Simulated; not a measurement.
**Single-point calculation of CH3Cl3Sn**

The run: single-point calculation of CH3Cl3Sn. Method and program: RKS PBE-D4/def2-TZVPP.

The geometry comes from this level: PBE0-D4/def2-TZVP.

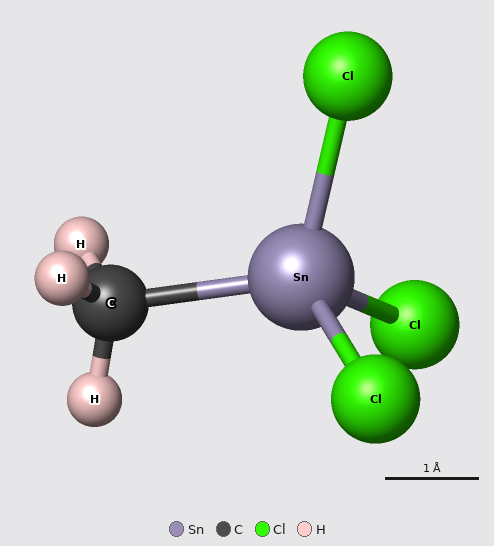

Fig. 1: The structure (ball-and-stick view, seen at a tilt). Sticks mark near contacts. Bond lengths as drawn: Cl–Sn 2.31 Å, C–H 1.09 Å and C–Sn 2.11 Å.

Input file:
```yaml
crystal:
  periodic: [false, false, false]
  atoms:
    - {symbol: Sn, position_ang: [0.440420, 1.618585, -0.186481]}
    - {symbol: C, position_ang: [-1.347940, 0.722002, 0.494507]}
    - {symbol: Cl, position_ang: [0.087744, 2.967354, -2.027172]}
    - {symbol: Cl, position_ang: [1.417384, 2.943362, 1.432842]}
    - {symbol: Cl, position_ang: [2.016944, 0.048265, -0.803200]}
    - {symbol: H, position_ang: [-1.751147, 0.104418, -0.306499]}
    - {symbol: H, position_ang: [-1.117765, 0.111595, 1.366295]}
    - {symbol: H, position_ang: [-2.051056, 1.510755, 0.757352]}
basis:
  gaussian: {orbitals: def2-TZVPP}
hamiltonian: {xc: pbe, dispersion: d4}
```

Machine: 4 CPU threads, shared host.

Run as:
```bash
dft run in.yaml --threads 4 --pin off --events-out ev --progress --plain --max-ram 66560MiB --backend cpu
```

Log:
```
Functional definition: PBE
  name "PBE"
  cite "Perdew, Burke & Ernzerhof, Phys. Rev. Lett. 77, 3865 (1996) doi:10.1103/PhysRevLett.77.3865"
  parent pbe
  parameter kappa = 0.804
  parameter beta = 0.06672455060314922
  exchange = pbe_x(kappa = kappa, mu = beta*pi^2/3)
  correlation = pbe_c(beta = beta)
1627 factors; their error is unknown
mean field evaluation 1: about -44464.0141 eV, gradient 6.7e1 eV
mean field evaluation 2: about -44445.4684 eV, gradient 9.5e1 eV
mean field evaluation 4: about -44474.0391 eV, gradient 9.1e0 eV
mean field evaluation 8: about -44474.2061 eV, gradient 2.0e-1 eV
mean field evaluation 16: about -44474.1718 eV, gradient 3.2e-4 eV
mean field -44474.17183249 eV, -1634.3956691676 hartree, gradient 2.9e-5 eV, S^2 0.000000; 0 other end points of the search recorded, 0 dependent functions left out
reference -44474.17187995 eV, -1634.3956709117 hartree; 41, 41 occupied and 208, 208 virtual orbitals, 1627 factors
Total energy: -44474.44014278 eV, -1634.4055293888 hartree
```

Key numbers:

| quantity | value |
| --- | --- |
| outcome | converged |
| total energy | −44474.4401 eV |
| mean-field energy | −44474.1719 eV |
| dispersion energy | −0.2683 eV |
| SCF solution under orbital rotations | stable |
| wall time | 1.8 s (CPU time 6.1 s) |
| peak memory | 0.91 GiB |

Hardware: 4 threads of AMD EPYC 7R13. The machine was shared with other jobs. The program was a development build.
